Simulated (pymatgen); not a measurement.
# Mg₂TiO₄: X-ray and neutron lines compared

Mg₂TiO₄, tetragonal, space group P4₁22 (No. 91); a = 5.980 Å and c = 8.398 Å (computed by DFT). Both patterns were computed from this one structure by kinematic theory, for Co Kα radiation (1.7903 Å) and neutrons of 1 Å (nuclear scattering alone). The axis Q = 4π sin θ/λ doesn’t depend on the wavelength, so lines of the same planes stand at the same place.

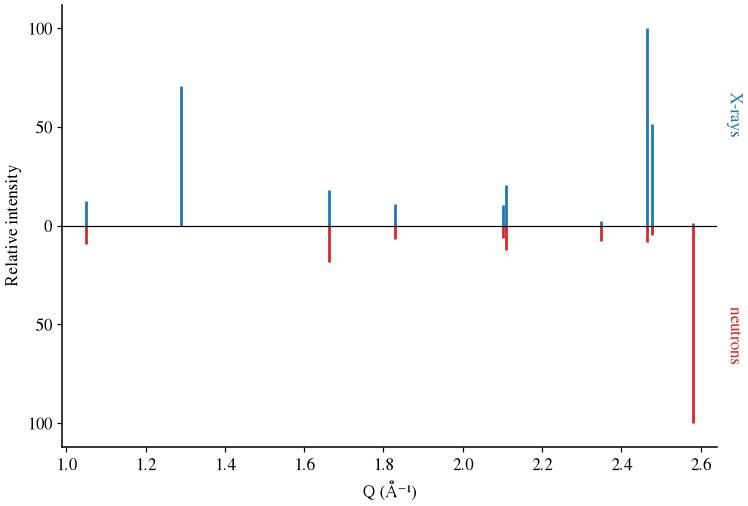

In the range that both cover, (211) (d = 2.548 Å) is the strongest line with X-rays and (202) (d = 2.436 Å) with neutrons. (202) goes from 1 % with X-rays to 100 % with neutrons. (211) goes from 100 % with X-rays to 8 % with neutrons. X-rays scatter from electrons, so Ti with 22 of them outweighs O with 8, and the atoms' scattering falls off towards high Q. Neutrons scatter from nuclei, without such a fall-off, and with scattering lengths that have nothing to do with the number of electrons: −3.4 fm for Ti, 5.4 fm for Mg and 5.8 fm for O. The negative sign of Ti means a phase opposite to that of the other nuclei. The X-ray pattern was computed with B factors of 0.4 to 0.5 Å², the neutron pattern with B factors of 1.3 to 1.7 Å². Both patterns are scaled to their strongest line in the range shown; lines under about 1 % are missing. Whether Mg₂TiO₄ takes this structure at room conditions isn't tested here.

Run times and hardware (pymatgen, Mg2TiO4), all on 1 thread of Arm Neoverse N1, shared host:

| run | wall time |
| --- | --- |
| X-ray powder pattern | 2.4 s |
| neutron powder pattern | 2.3 s |
